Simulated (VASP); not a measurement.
# The band structure of SiO₂

Cristobalite (SiO₂) (space group P4₁2₁2, No. 92), with a = 5.088 Å and c = 7.099 Å. The bands below were computed with PBE in VASP (5 × 5 × 3 k-points). Dots are the computed points. Zero is the top of the valence band.

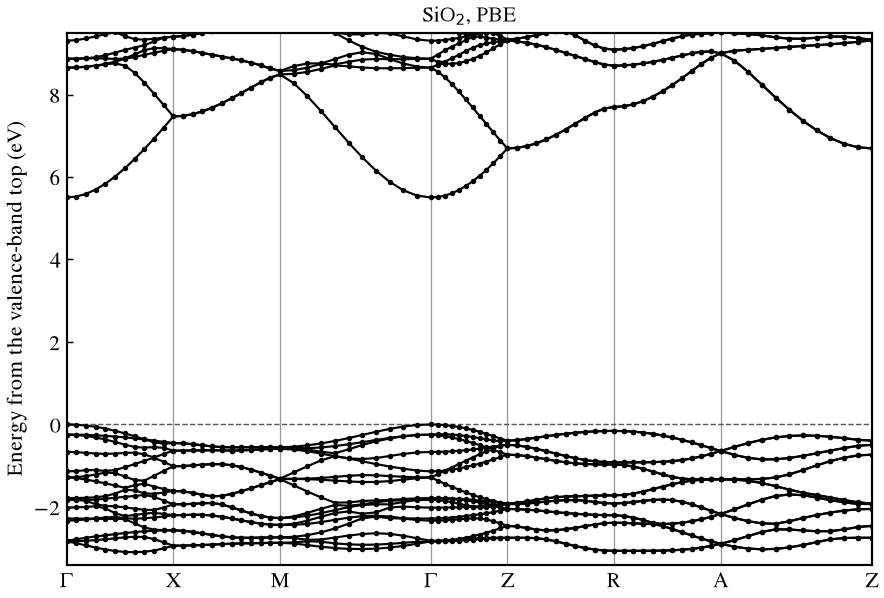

Both band edges lie at Γ on this path. The gap is 5.50 eV and direct on this path, to within 0.01 eV. The top valence bands (16 of them) reach down to −3.1 eV. PBE as a rule gives too small a gap, so the measured one is probably larger.

Run time: 1.9 min on 8 MPI ranks of AMD EPYC 7R43 (Zen 3), shared host (VASP, SCF and bands, PBE, SiO2, 12 atoms, k-mesh 5×5×3, cutoff 520 eV).
